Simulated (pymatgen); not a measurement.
# X-ray and neutron powder patterns of TiAs

TiAs (space group P6₃/mmc, No. 194), with a = 3.650 Å and c = 12.300 Å. The two patterns below are simulations from the same structure, for Mo Kα radiation (0.7107 Å) and neutrons of 2.0775 Å (without magnetic scattering). The axis d doesn’t depend on the wavelength, so lines of the same planes stand at the same place.

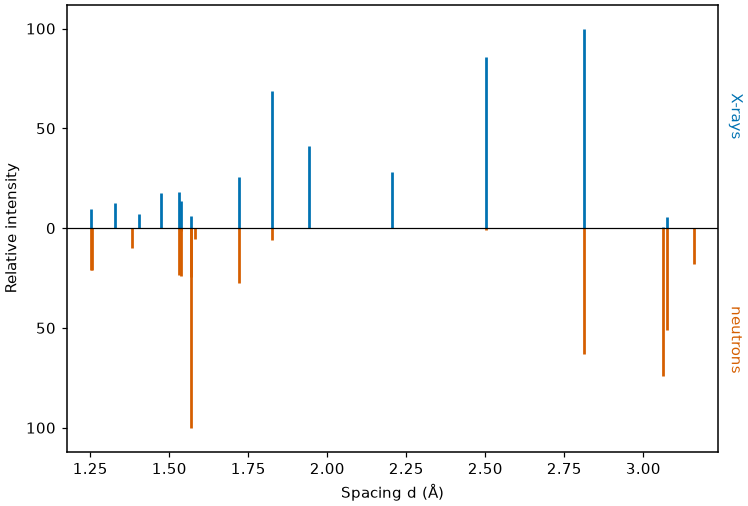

In the range that both cover, (102) (d = 2.811 Å) is the strongest line with X-rays and (114) (d = 1.569 Å) with neutrons. (114) goes from 6 % with X-rays to 100 % with neutrons. (103) goes from 85 % with X-rays to 1 % with neutrons. X-rays scatter from electrons, so As with 33 of them outweighs Ti with 22, and the atoms' scattering falls off towards small d. Neutrons scatter from nuclei, without such a fall-off, and with scattering lengths that have nothing to do with the number of electrons: 6.6 fm for As and −3.4 fm for Ti. The negative sign of Ti means a phase opposite to that of the other nuclei. Both patterns are scaled to their strongest line in the range shown; lines under about 1 % are missing.

Measured cost of the runs behind these results (pymatgen, TiAs), all on 1 thread of Arm Neoverse V1, shared host:

| run | wall time |
| --- | --- |
| X-ray powder pattern | 1.5 s |
| neutron powder pattern | 1.5 s |
